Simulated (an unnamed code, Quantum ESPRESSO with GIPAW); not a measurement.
# BaAl2Si2O8: what the 29Si spectrum says of the structure

A crystal of composition BaAl2Si2O8 (one database entry, not always the ambient form) has the 29Si spectrum and parameters below, calculated by GIPAW (PBEsol; shifts against TMS, scatter of the reference line 2 ppm; spans on the shift scale).

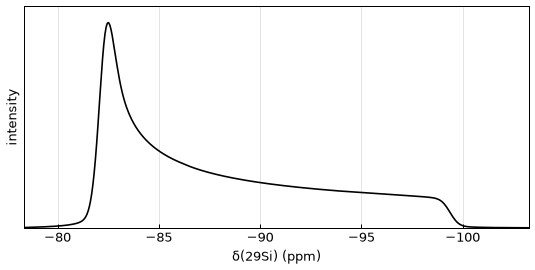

Simulated spectrum: 29Si static powder, 7.05 T (59.7 MHz), lines broadened by 0.8 ppm; rigid lattice, with dipolar and J couplings left out. Most prominent maxima (ppm: height): -82.5: 1.00.

| line | δ_iso (ppm) | relative area | span (ppm) | skew |
| --- | --- | --- | --- | --- |
| A | -88.0 | 1 | 17.1 | 1.00 |

What coordination and symmetry does each Si site have?

A: skew ±1 point to an axis of order three or more.  The structure behind these values (space group P-3m1; other structures could give like values):

| line | surroundings | neighbours | bonds (Å) | site symmetry |
| --- | --- | --- | --- | --- |
| A | SiO4, Q4(4Al) | 4 | 1.60 to 1.64 | 3m |

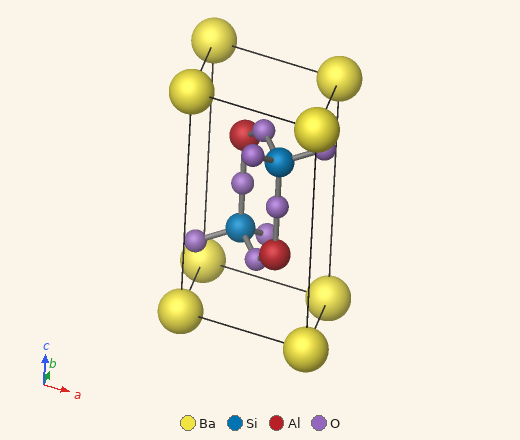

The structure (barium yellow, silicon blue, aluminium red, oxygen purple). Some periodic images of atoms are drawn too.

Measured cost of this study's runs, whether or not they are used above (PBEsol, BaAl2Si2O8, 13 atoms, k-mesh 4×4×3, cutoff 55 Ry), all on 4 MPI ranks of Arm Neoverse V2, shared host:

| program | run | wall time |
| --- | --- | --- |
| Quantum ESPRESSO's pw.x | SCF | 2.6 min |
| Quantum ESPRESSO's gipaw.x | NMR shieldings | 10 min |

Each time is that of one step. Some steps read the files of earlier runs, which need not all be listed here.

[Hosts, paths, dates, database ids (printed as entryN), source tags and the programs' standing remarks are cut or masked in the printed files.]

[This study's Quantum ESPRESSO runs used a patched development version (8.0dev).]
